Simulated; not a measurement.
# LiF: one crystal, several gaps

Griceite (LiF), cubic, space group Fm3̄m (No. 225), a = 4.028 Å. Every run used the same cell, in the unnamed code. The run uses the measured cell.

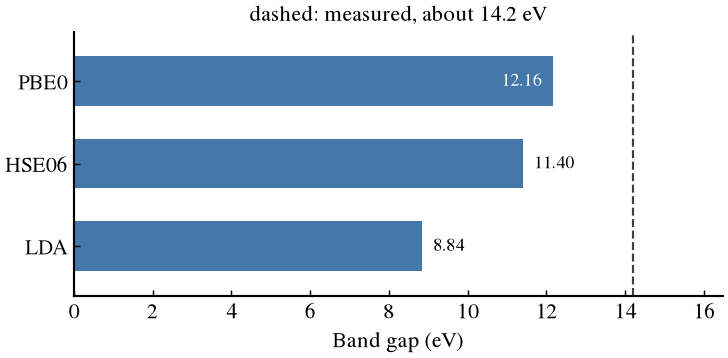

LDA gives the smallest gap, 8.84 eV, and PBE0 the largest, 12.16 eV. Beside the measured gap of about 14.2 eV, LDA lies 38 % too low and PBE0 14 % too low.

Unless a measurement is named, the values are calculated.

Wall times in the study that this comes from, which may hold more runs than are used here (unnamed code, LDA, LiF, 2 atoms, cutoff 420 eV), all on 4 threads of Arm Neoverse V1, shared host:

| run | k-mesh | dense mesh | runs | wall time |
| --- | --- | --- | --- | --- |
| SCF | 8×8×8 | – | 1 | 0.26 s |
| SCF | 10×10×10 | – | 1 | 0.36 s |
| SCF, dense-mesh levels and bands, from a saved state | 10×10×10 | 16×16×16 | 1 | 0.66 s |
| SCF and states at listed k-points, from a saved state | 10×10×10 | – | 2 | 0.4 to 0.52 s each |
